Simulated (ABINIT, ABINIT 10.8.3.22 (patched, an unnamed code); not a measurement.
# Ba2H3I (P-3m1): G0W0 on several meshes in ABINIT

How does the mesh move the gap of Ba2H3I (P-3m1)?

Calculated with ABINIT 10.8.3.22 (patched build); LDA and many-body steps on it, plane waves.

**1. Starting point**

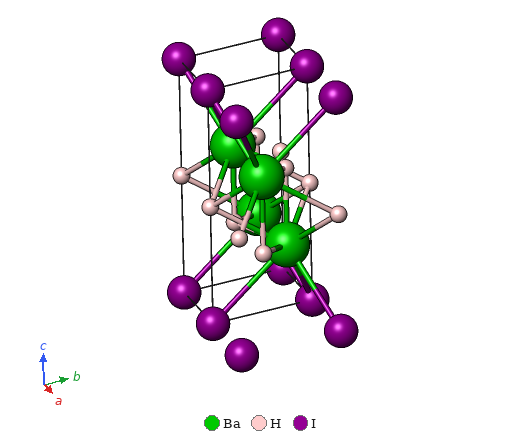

The starting structure, seen slightly off an axis (barium green, hydrogen pink, iodine purple). 2×1×1 cells are drawn. Bonds to atoms that aren't drawn are left out. Some periodic images of atoms are drawn too.

The cell and positions are those that the Materials Project relaxed with its own functionals (PBE, PBE+U or r2SCAN), kept fixed. Spin-orbit coupling is left out unless a step names it.

**2. Empty states on the mesh, 3×3×1 mesh, 274 bands**

This step: ABINIT 10.8.3.22 (patched build); DFT, LDA, plane waves, norm-conserving pseudopotentials.

The sums over transitions need many empty states on a uniform mesh; this step solves for them.

run.abi

```
acell 3*1.0 Angstrom
rprim 
  4.536403231722 0.000000000020 0.000000000000
  -2.268201615878 3.928640440471 0.000000000000
  0.000000000000 0.000000000000 8.119554120000
ntypat 3
znucl 56 1 53
natom 6
typat 1 1 2 2 2 3
xred 
  0.666666666667 0.333333333333 0.684719380000
  0.333333333333 0.666666666667 0.315280620000
  0.666666666667 0.333333333333 0.356100520000
  0.333333333333 0.666666666667 0.643899480000
  0.000000000000 0.000000000000 0.500000000000
  0.000000000000 0.000000000000 0.000000000000
pp_dirpath "pseudos"
pseudos "Ba.upf, H.upf, I.upf"
ecut 31
ngkpt 3 3 1
nshiftk 1
shiftk 0 0 0
kptopt 1
chksymbreak 0
iscf -2
irdden 1
istwfk *1
nband 274
nbdbuf 24
tolwfr 1e-09
nstep 60
prtvol 0
indata_prefix "in"
outdata_prefix "out"
tmpdata_prefix "tmp"
```

Started as:

```
> abinit run.abi > log
```

Numbers of over 12 decimals in the logs are rounded to 6 here.

Log:

```text
.Version 10.8.3.22 of ABINIT. v10.8.2 released Aug 2026.

 Symmetries : space group P-3 m 1 (#164); Bravais hP (primitive hexag.)
[... echo of the input left out ...]
== DATASET  1 ==================================================================
-   mpi_nproc: 1, omp_nthreads: -1 (-1 if OMP is not activated)

--- !DatasetInfo
iteration_state: {dtset: 1, }
dimensions: {natom: 6, nkpt: 3, mband: 274, nsppol: 1, nspinor: 1, nspden: 1, mpw: 8061, }
cutoff_energies: {ecut:  31.0, pawecutdg:  -1.0, }
[...]
2.87053    2.87053    2.88681    2.88681    2.88685    2.89610    2.91121    2.91121
   2.92217    2.92217    2.92807    2.95177    2.95191    2.95536    2.95554    2.97424
   2.97477    3.00236
 prteigrs : prtvol=0 or 1, do not print more k-points.

== END DATASET(S) ==============================================================
================================================================================

 -outvars: echo values of variables after computation  --------
            nband         274
             nkpt           3
          spgroup         164
 [... the other variables as echoed above ...]

 Calculation completed.
```

The job ended after 4 min (1 MPI rank of Arm Neoverse V2, shared host; peak memory 0.2 GiB).

Numbers from this step:

```
gap                                                           : 2.309 eV
k of the valence top                                          : 0, 0, 0
k of the conduction bottom                                    : 0.3333, 0.3333, 0
least direct gap                                              : 2.472 eV
k points computed                                             : 3
lowest point of the top converged band, above the valence top : 71.5978 eV
```

On this mesh the gap is 2.309 eV.

The density comes from a self-consistent run that is not shown.

**3. Screening, 3×3×1 mesh, 110 bands, screening to 114.3 eV**

The RPA dielectric matrix is built and inverted for each q.

This step: RPA screening on LDA, plane waves, norm-conserving pseudopotentials.

Changes to run.abi since step 2:

```diff
@@ -24,10 +24,11 @@
 chksymbreak 0
-iscf -2
-irdden 1
 istwfk *1
-nband 274
-nbdbuf 24
-tolwfr 1e-09
-nstep 60
-prtvol 0
+occopt 1
+irdwfk 1
+optdriver 3
+nband 110
+ecuteps 4.2
+inclvkb 2
+awtr 1
+symchi 1
 indata_prefix "in"
```

Started as:

```
> abinit run.abi > log
```

Log:

```text
.Version 10.8.3.22 of ABINIT. v10.8.2 released Aug 2026.

 Symmetries : space group P-3 m 1 (#164); Bravais hP (primitive hexag.)
[... echo of the input left out ...]
== DATASET  1 ==================================================================
-   mpi_nproc: 1, omp_nthreads: -1 (-1 if OMP is not activated)

--- !DatasetInfo
iteration_state: {dtset: 1, }
dimensions: {natom: 6, nkpt: 3, mband: 110, nsppol: 1, nspinor: 1, nspden: 1, mpw: 8061, }
cutoff_energies: {ecut:  31.0, pawecutdg:  -1.0, }
electrons: {nelect:   3.00000000E+01, charge:   0.00000000E+00, occopt:   1.00000000E+00, tsmear:   1.00000000E-02, }

 SCREENING: Calculation of the susceptibility and dielectric matrices

 Based on a program developped by R.W. Godby, V. Olevano, G. Onida, and L. Reining.
 Incorporated in ABINIT by V. Olevano, G.-M. Rignanese, and M. Torrent.
.Using double precision arithmetic ; gwpc =  8

[... cell and pseudopotentials left out ...]
--------------------------------------------------------------------------------

 ==== K-mesh for the wavefunctions ====
 Number of points in the irreducible wedge :     3
[... list of points left out ...]
 Together with 12 symmetry operations and time-reversal symmetry
 yields     9 points in the full Brillouin Zone.

 ==== Q-mesh for the screening function ====
 Number of points in the irreducible wedge :     3
[... list of points left out ...]
 Together with 12 symmetry operations and time-reversal symmetry
 yields     9 points in the full Brillouin Zone.

 setmesh: FFT mesh size selected  =    25x   25x   54
          total number of points  =        33750

 vcoul_init : cutoff-mode = AUXILIARY_FUNCTION
 q-points for optical limit:   1
     1)      0.000010    0.000020    0.000030

- screening: taking advantage of time-reversal symmetry
- Maximum band index for partially occupied states nbvw = 15
- Remaining bands to be divided among processors   nbcw = 95
- Number of bands treated by each node ~95

 Number of electrons calculated from density =   30.0000; Expected =   30.0000
 average of density, n =  0.030721
 r_s =    1.9807
 omega_plasma =   16.9073 [eV]

 calculating chi0 at frequencies [eV] :
  1    0.000000E+00    0.000000E+00
  2    0.000000E+00    1.690732E+01

--------------------------------------------------------------------------------
  q-point number  1        q = ( 0.000000, 0.000000, 0.000000) [r.l.u.]
--------------------------------------------------------------------------------
[... chi0 elements left out ...]
 For q-point:  0.000010 0.000020 0.000030
  dielectric constant =   4.9507
  dielectric constant without local fields =   5.6624

  Average fulfillment of the sum rule on Im[epsilon] for q-point    1 :     84.30  [%]
[... wings left out ...]
  q-point number  2        q = ( 0.333333, 0.000000, 0.000000) [r.l.u.]
--------------------------------------------------------------------------------
[... chi0 elements left out ...]
  Average fulfillment of the sum rule on Im[epsilon] for q-point    2 :     88.95  [%]

 [... 1 further q-points ...]
```

Wall time 29 s (1 MPI rank); peak memory 0.33 GiB.

Numbers from this step:

| Item | Value |
| --- | --- |
| ε∞ with local fields, on this mesh, along the program's q direction | 4.951 |
| the same without local fields | 5.662 |
| plasma frequency | 16.91 eV |
| plane waves in the screening matrix | 387 |

Local fields lower ε∞ by 13 %. On a Γ-centred mesh this coarse the value itself is usually too large, while a short band sum pulls it down.

**4. 3×3×1**

The self-energy is evaluated for the states that the input lists, and the levels follow from it, in one-shot runs by the linearised quasiparticle equation.

This step: G0W0 on LDA, plane waves, norm-conserving pseudopotentials.

Changes to run.abi since step 3:

```diff
@@ -27,8 +27,17 @@
 irdwfk 1
-optdriver 3
+optdriver 4
 nband 110
+gwcalctyp 0
+ecutsigx 31
+symsigma 1
+nkptgw 2
+kptgw 
+  0.0000000000 0.0000000000 0.0000000000
+  0.3333333333 0.3333333333 0.0000000000
+bdgw 
+  14 18
+  14 17
 ecuteps 4.2
-inclvkb 2
-awtr 1
-symchi 1
+irdscr 1
+ppmodel 1
 indata_prefix "in"
```

Started as:

```
> abinit run.abi > log
```

Log:

```text
.Version 10.8.3.22 of ABINIT. v10.8.2 released Aug 2026.

 Symmetries : space group P-3 m 1 (#164); Bravais hP (primitive hexag.)
[... echo of the input left out ...]
== DATASET  1 ==================================================================
-   mpi_nproc: 1, omp_nthreads: -1 (-1 if OMP is not activated)

--- !DatasetInfo
iteration_state: {dtset: 1, }
dimensions: {natom: 6, nkpt: 3, mband: 110, nsppol: 1, nspinor: 1, nspden: 1, mpw: 8061, }
cutoff_energies: {ecut:  31.0, pawecutdg:  -1.0, }
electrons: {nelect:   3.00000000E+01, charge:   0.00000000E+00, occopt:   1.00000000E+00, tsmear:   1.00000000E-02, }

 SIGMA: Calculation of the GW corrections

 Based on a program developped by R.W. Godby, V. Olevano, G. Onida, and L. Reining.
 Incorporated in ABINIT by V. Olevano, G.-M. Rignanese, and M. Torrent.
.Using double precision arithmetic ; gwpc =  8

[... cell and pseudopotentials left out ...]
--------------------------------------------------------------------------------

 ==== K-mesh for the wavefunctions ====
 Number of points in the irreducible wedge :     3
[... list of points left out ...]
 Together with 12 symmetry operations and time-reversal symmetry
 yields     9 points in the full Brillouin Zone.

 ==== Q-mesh for screening function ====
 Number of points in the irreducible wedge :     3
[... list of points left out ...]
 Together with 12 symmetry operations and time-reversal symmetry
 yields     9 points in the full Brillouin Zone.

 vcoul_init : cutoff-mode = AUXILIARY_FUNCTION
 q-points for optical limit:   1
     1)      0.000010    0.000020    0.000030
 setmesh: FFT mesh size selected  =    40x   40x   80
          total number of points  =       128000

 Number of electrons calculated from density =   30.0000; Expected =   30.0000
 average of density, n =  0.030721
 r_s =    1.9807
 omega_plasma =   16.9073 [eV]

 === KS Band Gaps ===
  >>>> For spin  1
   Minimum direct gap =   2.4719 [eV], located at k-point      :   0.0000  0.0000  0.0000
   Fundamental gap    =   2.3089 [eV], Top of valence bands at :   0.0000  0.0000  0.0000
                                       Bottom of conduction at :   0.3333  0.3333  0.0000
 SIGMA fundamental parameters:
 PLASMON POLE MODEL  1
 number of plane-waves for SigmaX                 8055
 number of plane-waves for SigmaC and W            387
 number of plane-waves for wavefunctions          8055
 number of bands                                   110
 number of independent spin polarizations            1
 number of spinorial components                      1
 number of k-points in IBZ                           3
 number of q-points in IBZ                           3
 number of symmetry operations                      12
 number of k-points in BZ                            9
 number of q-points in BZ                            9
 number of frequencies for dSigma/dE                 9
 frequency step for dSigma/dE [eV]                0.25
 number of omega for Sigma on real axis              0
 max omega for Sigma on real axis  [eV]           0.00
 zcut for avoiding poles [eV]                     0.10

 EPSILON^-1 parameters (SCR file):
 dimension of the eps^-1 matrix on file            387
 dimension of the eps^-1 matrix used               387
 number of plane-waves for wavefunctions          8055
 number of bands                                   110
 number of q-points in IBZ                           3
 number of frequencies                               2
 number of real frequencies                          1
 number of imag frequencies                          1

 matrix elements of self-energy operator (all in [eV])

 Perturbative Calculation

--- !SelfEnergy_ee
iteration_state: {dtset: 1, }
kpoint     : [   0.000,    0.000,    0.000, ]
spin       : 1
KS_gap     :    2.472
QP_gap     :    3.992
Delta_QP_KS:    1.520
data: !SigmaeeData |
     Band     E0 <VxcDFT>   SigX SigC(E0)      Z dSigC/dE  Sig(E)    E-E0       E
       14   1.709 -10.744 -13.929   2.295   0.772  -0.295 -11.431  -0.687   1.022
       15   3.886 -10.469 -13.064   1.772   0.775  -0.290 -11.108  -0.638   3.248
       16   6.358  -8.401  -3.923  -3.403   0.820  -0.220  -7.519   0.882   7.240
       17   6.437  -9.533  -4.745  -3.466   0.813  -0.230  -8.458   1.076   7.512
       18   6.437  -9.533  -4.745  -3.466   0.813  -0.230  -8.458   1.076   7.512

--- !SelfEnergy_ee
iteration_state: {dtset: 1, }
kpoint     : [   0.333,    0.333,    0.000, ]
spin       : 1
KS_gap     :    4.127
QP_gap     :    5.802
Delta_QP_KS:    1.675
data: !SigmaeeData |
     Band     E0 <VxcDFT>   SigX SigC(E0)      Z dSigC/dE  Sig(E)    E-E0       E
       14   2.068 -10.852 -14.136   2.365   0.772  -0.296 -11.561  -0.709   1.360
       15   2.068 -10.852 -14.136   2.365   0.772  -0.296 -11.561  -0.709   1.360
       16   6.195  -8.824  -4.202  -3.437   0.816  -0.226  -7.858   0.966   7.161
       17   6.195  -8.824  -4.202  -3.437   0.816  -0.226  -7.858   0.966   7.161

== END DATASET(S) ==============================================================
================================================================================

 -outvars: echo values of variables after computation  --------
           etotal      0.0000000000E+00
            nband         110
             nkpt           3
          spgroup         164
 [... the other variables as echoed above ...]

 Calculation completed.
```

Elapsed: 22 s, on 1 MPI rank; peak memory 0.32 GiB.

Numbers from this step:

```
G0W0 gap on the points computed              : 3.913 eV
starting gap on the mesh                     : 2.309 eV
k of the valence top                         : 0, 0, 0
k of the conduction bottom                   : 0.3333, 0.3333, 0
Z at the valence top                         : 0.775
Z at the conduction bottom                   : 0.816
least direct G0W0 gap on the computed points : 3.992 eV
```

The gap on the mesh goes from 2.31 eV to 3.91 eV, a correction of +1.60 eV.

**5. Empty states on the mesh, 3×3×2 mesh, 120 bands**

This step: DFT, LDA, plane waves, norm-conserving pseudopotentials.

Changes to run.abi since step 4:

```diff
@@ -19,3 +19,3 @@
 ecut 31
-ngkpt 3 3 1
+ngkpt 3 3 2
 nshiftk 1
@@ -24,20 +24,10 @@
 chksymbreak 0
+iscf -2
+irdden 1
 istwfk *1
-occopt 1
-irdwfk 1
-optdriver 4
-nband 110
-gwcalctyp 0
-ecutsigx 31
-symsigma 1
-nkptgw 2
-kptgw 
-  0.0000000000 0.0000000000 0.0000000000
-  0.3333333333 0.3333333333 0.0000000000
-bdgw 
-  14 18
-  14 17
-ecuteps 4.2
-irdscr 1
-ppmodel 1
+nband 120
+nbdbuf 10
+tolwfr 1e-09
+nstep 60
+prtvol 0
 indata_prefix "in"
```

Started as:

```
> abinit run.abi > log
```

Log:

```text
.Version 10.8.3.22 of ABINIT. v10.8.2 released Aug 2026.

 Symmetries : space group P-3 m 1 (#164); Bravais hP (primitive hexag.)
[... echo of the input left out ...]
== DATASET  1 ==================================================================
-   mpi_nproc: 1, omp_nthreads: -1 (-1 if OMP is not activated)

--- !DatasetInfo
iteration_state: {dtset: 1, }
dimensions: {natom: 6, nkpt: 6, mband: 120, nsppol: 1, nspinor: 1, nspden: 1, mpw: 8090, }
cutoff_energies: {ecut:  31.0, pawecutdg:  -1.0, }
[...]
1.39699    1.42267    1.45130    1.45130    1.46757    1.47881    1.50157    1.50157
   1.51135    1.51287    1.51287    1.52770    1.52773    1.55191    1.55304    1.56295
 prteigrs : prtvol=0 or 1, do not print more k-points.

== END DATASET(S) ==============================================================
================================================================================

 -outvars: echo values of variables after computation  --------
            nband         120
             nkpt           6
          spgroup         164
 [... the other variables as echoed above ...]

 Calculation completed.
```

The job ended after 2.5 min (1 MPI rank; peak memory 0.17 GiB).

Numbers from this step:

| Item | Value |
| --- | --- |
| gap | 2.257 eV |
| k of the valence top | 0, 0, 0.5 |
| k of the conduction bottom | 0.3333, 0.3333, 0 |
| least direct gap | 2.324 eV |
| k points computed | 6 |
| lowest point of the top converged band, above the valence top | 34.89 eV |

On this mesh the gap is 2.257 eV.

**6. Screening, 3×3×2 mesh, 110 bands, screening to 114.3 eV**

This step: RPA screening on LDA, plane waves, norm-conserving pseudopotentials.

Changes to run.abi since step 5:

```diff
@@ -24,10 +24,11 @@
 chksymbreak 0
-iscf -2
-irdden 1
 istwfk *1
-nband 120
-nbdbuf 10
-tolwfr 1e-09
-nstep 60
-prtvol 0
+occopt 1
+irdwfk 1
+optdriver 3
+nband 110
+ecuteps 4.2
+inclvkb 2
+awtr 1
+symchi 1
 indata_prefix "in"
```

Started as:

```
> abinit run.abi > log
```

Log:

```text
.Version 10.8.3.22 of ABINIT. v10.8.2 released Aug 2026.

 Symmetries : space group P-3 m 1 (#164); Bravais hP (primitive hexag.)
[... echo of the input left out ...]
== DATASET  1 ==================================================================
-   mpi_nproc: 1, omp_nthreads: -1 (-1 if OMP is not activated)

--- !DatasetInfo
iteration_state: {dtset: 1, }
dimensions: {natom: 6, nkpt: 6, mband: 110, nsppol: 1, nspinor: 1, nspden: 1, mpw: 8090, }
cutoff_energies: {ecut:  31.0, pawecutdg:  -1.0, }
electrons: {nelect:   3.00000000E+01, charge:   0.00000000E+00, occopt:   1.00000000E+00, tsmear:   1.00000000E-02, }

 SCREENING: Calculation of the susceptibility and dielectric matrices

 Based on a program developped by R.W. Godby, V. Olevano, G. Onida, and L. Reining.
 Incorporated in ABINIT by V. Olevano, G.-M. Rignanese, and M. Torrent.
.Using double precision arithmetic ; gwpc =  8

[... cell and pseudopotentials left out ...]
--------------------------------------------------------------------------------

 ==== K-mesh for the wavefunctions ====
 Number of points in the irreducible wedge :     6
[... list of points left out ...]
 Together with 12 symmetry operations and time-reversal symmetry
 yields    18 points in the full Brillouin Zone.

 ==== Q-mesh for the screening function ====
 Number of points in the irreducible wedge :     6
[... list of points left out ...]
 Together with 12 symmetry operations and time-reversal symmetry
 yields    18 points in the full Brillouin Zone.

 setmesh: FFT mesh size selected  =    25x   25x   54
          total number of points  =        33750

 vcoul_init : cutoff-mode = AUXILIARY_FUNCTION
 q-points for optical limit:   1
     1)      0.000010    0.000020    0.000030

- screening: taking advantage of time-reversal symmetry
- Maximum band index for partially occupied states nbvw = 15
- Remaining bands to be divided among processors   nbcw = 95
- Number of bands treated by each node ~95

 Number of electrons calculated from density =   30.0000; Expected =   30.0000
 average of density, n =  0.030721
 r_s =    1.9807
 omega_plasma =   16.9073 [eV]

 calculating chi0 at frequencies [eV] :
  1    0.000000E+00    0.000000E+00
  2    0.000000E+00    1.690732E+01

--------------------------------------------------------------------------------
  q-point number  1        q = ( 0.000000, 0.000000, 0.000000) [r.l.u.]
--------------------------------------------------------------------------------
[... chi0 elements left out ...]
 For q-point:  0.000010 0.000020 0.000030
  dielectric constant =   5.2696
  dielectric constant without local fields =   5.9946

  Average fulfillment of the sum rule on Im[epsilon] for q-point    1 :     84.25  [%]
[... wings left out ...]
  q-point number  2        q = ( 0.333333, 0.000000, 0.000000) [r.l.u.]
--------------------------------------------------------------------------------
[... chi0 elements left out ...]
  Average fulfillment of the sum rule on Im[epsilon] for q-point    2 :     88.99  [%]

 [... 4 further q-points ...]
```

It took 87 s on 1 MPI rank; peak memory 0.53 GiB.

Numbers from this step:

```
ε∞ with local fields, on this mesh, along the program's q direction : 5.270
the same without local fields                                       : 5.995
plasma frequency                                                    : 16.91 eV
plane waves in the screening matrix                                 : 387
```

[end of part 1 of 2]

[Paths, hosts, dates, memory and timing lines, banners, echoed tables and standing remarks are left out of the program output.]

[Logs are printed without paths, hosts, clocks, repeated set-up lines and the standing remarks that a program may print on its own settings, such as how far it seeks lower states.]

[Runs of the session that timed out or met a known fault of the program may be left out.]

[Hosts, paths, dates, database ids (printed as entryN), source tags and the programs' standing remarks are cut or masked in the printed files.]

[G0W0 gaps are taken among the corrected bands and points alone; a level outside them can change the order at an edge.]

[Where the unnamed code stands beside ABINIT at settings called matched, ABINIT's density can come from a denser mesh and the files from another edition; pairs whose starting gaps differed by over 0.03 eV were left out, so agreement reads better than it is.]
